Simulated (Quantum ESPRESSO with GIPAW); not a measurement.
# MgF₂: how strain moves the NMR lines

Sellaite (MgF₂), space group P4₂/mnm, No. 136. Shieldings were computed by the GIPAW method with PBEsol in Quantum ESPRESSO, with the atoms relaxed in each cell. The cell was strained along its z axis alone, from −2.0 to 2.0 %. Lines are parabolas through the points.

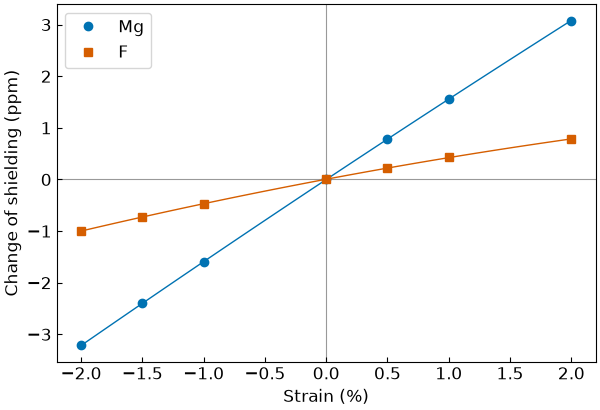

| strain (%) | mean bond at Mg (Å) | Mg (ppm) | F (ppm) |
| --- | --- | --- | --- |
| −2.0 | 1.977 | 554.8 | 347.3 |
| −1.5 | 1.981 | 555.6 | 347.6 |
| −1.0 | 1.984 | 556.4 | 347.8 |
| 0.0 | 1.992 | 558.0 | 348.3 |
| 0.5 | 1.996 | 558.8 | 348.5 |
| 1.0 | 2.000 | 559.6 | 348.7 |
| 2.0 | 2.007 | 561.1 | 349.1 |

Mg moves more, by 1.6 ppm for 1 % of strain near zero. The shift changes the opposite way, as it counts down from a reference: δ = σ(reference) − σ. Zero strain is the given cell, which needn't be this functional's own rest cell.

Wall times in the study that this comes from, which may hold more runs than are used here (PBEsol, MgF2, 6 atoms, k-mesh 4×4×6, cutoff 65 Ry), all on 4 MPI ranks of Arm Neoverse V1, shared host:

| program | run | runs | wall time |
| --- | --- | --- | --- |
| Quantum ESPRESSO's pw.x | SCF | 7 | 12 to 13 s each |
| Quantum ESPRESSO's gipaw.x | NMR shieldings | 7 | 4.1 to 4.3 min each |

Each time is that of one step. Some steps read the files of earlier runs, which need not all be listed here.

[This study's Quantum ESPRESSO runs used a patched development version (8.0dev).]
